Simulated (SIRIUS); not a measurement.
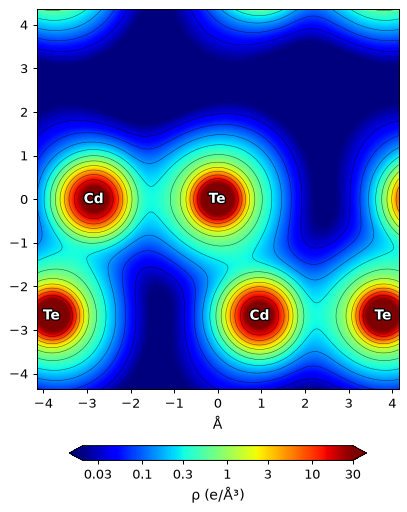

The picture shows: CdTe. Total electron density on the (110) plane of the conventional cell.

Space group P6₃mc; a structure from a database of computed crystals, not necessarily the ambient phase.

These are results of SIRIUS, Kohn-Sham DFT of a periodic cell, PBEsol, all-electron FP-LAPW, not measurements.

The calculation's input:

```
{
  "control": {
    "processing_unit": "cpu",
    "std_evp_solver_name": "lapack",
    "gen_evp_solver_name": "lapack",
    "verbosity": 2,
    "print_forces": true,
    "ortho_rf": true,
    "use_second_variation": true,
    "rmt_max": 3.0,
    "num_bands_to_print": 24,
    "save_wf": true
  },
  "parameters": {
    "electronic_structure_method": "full_potential_lapwlo",
    "xc_functionals": ["XC_GGA_X_PBE_SOL", "XC_GGA_C_PBE_SOL"],
    "core_relativity": "dirac",
    "valence_relativity": "iora",
    "num_fv_states": 53,
    "smearing": "fermi_dirac",
    "smearing_width": 0.0018374661,
    "pw_cutoff": 20,
    "gk_cutoff": 3.31,
    "lmax_apw": 10,
    "lmax_rho": 8,
    "lmax_pot": 8,
    "num_mag_dims": 0,
    "auto_rmt": 0,
    "ngridk": [7, 7, 4],
    "shiftk": [0, 0, 0],
    "num_dft_iter": 80,
    "energy_tol": 1e-07,
    "density_tol": 1e-05,
    "use_symmetry": true
  },
  "settings": {"tol_ne": 1e-10},
  "iterative_solver": {"type": "exact"},
  "mixer": {"type": "anderson", "beta": 0.5, "max_history": 8},
  "unit_cell": {
    "lattice_vectors": [[8.7556059837, 0.0, 0.0], [-4.3778029918, 7.5825772073, 0.0], [0.0, 0.0, 14.3665147012]],
    "atom_types": ["Cd", "Te"],
    "atom_files": {"Cd": "Cd.json", "Te": "Te.json"},
    "atoms": {
      "Cd": [[0.6666666667, 0.3333333333, 0.50036456], [0.3333333333, 0.6666666667, 0.00036456]],
      "Te": [[0.6666666667, 0.3333333333, 0.87463544], [0.3333333333, 0.6666666667, 0.37463544]]
    }
  }
}
```

Command:

```sh
OMP_NUM_THREADS=1 sirius.scf --input=sirius_start.json --output=start.json
OMP_NUM_THREADS=1 sirius.scf --input=sirius.json --output=output.json --task=1
```

Below, planes, directions and counts refer to the conventional cell (a = 4.63 Å, b = 4.63 Å, c = 7.60 Å, α = 90.00°, β = 90.00°, γ = 120.00°).

What does the map show?

Answer.
- The plane passes through Te and Cd nuclei.
- Cd–Te (2.84 Å): the density is about 0.33 e/Å³ at the midpoint.
- Between the atoms the lowest density in this plane is 0.005 e/Å³.

A run of the PBEsol single point behind this (4 atoms in its input) needed 2.2 min of wall time on one thread of Intel Xeon 6975P-C (Granite Rapids). The host was shared with other jobs.
